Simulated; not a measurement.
# Atomic motion in the optical modes of SnSb

SnSb, cubic, space group Pm3̄m (No. 221), with a = 3.740 Å. Drawn is one of the zone-centre modes. The arrows give direction and relative size of each atom's displacement. Modes computed with PBEsol by linear response (a plane-wave cutoff of 420 eV and 12 × 12 × 12 k-points), at the computed lattice constants.

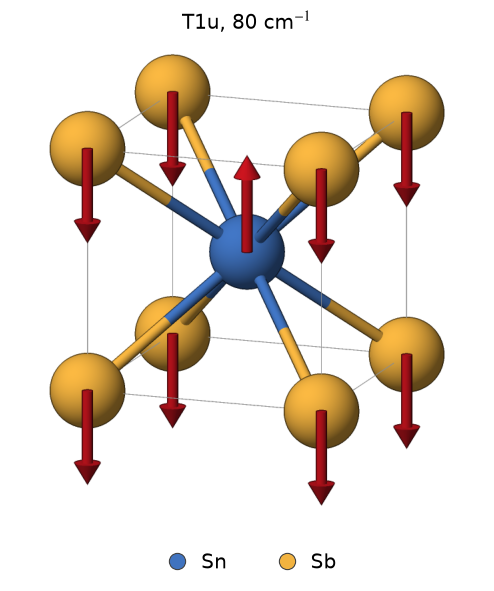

The T1u mode at 80 cm⁻¹ is threefold, so the motion can also point elsewhere; in it the Sn and Sb atoms move against each other, Sn 1.0 times as far as Sb, the inverse of their mass ratio.

Away from the zone centre this structure has imaginary frequencies with PBEsol, so it isn't stable at this level.

The run says nothing on whether this crystal structure is the stable one.

Cost of the run (DFPT phonons, PBEsol, SnSb, 2 atoms, k-mesh 12×12×12, cutoff 420 eV): 15 s of wall time on 4 threads of Arm Neoverse V1, shared host.
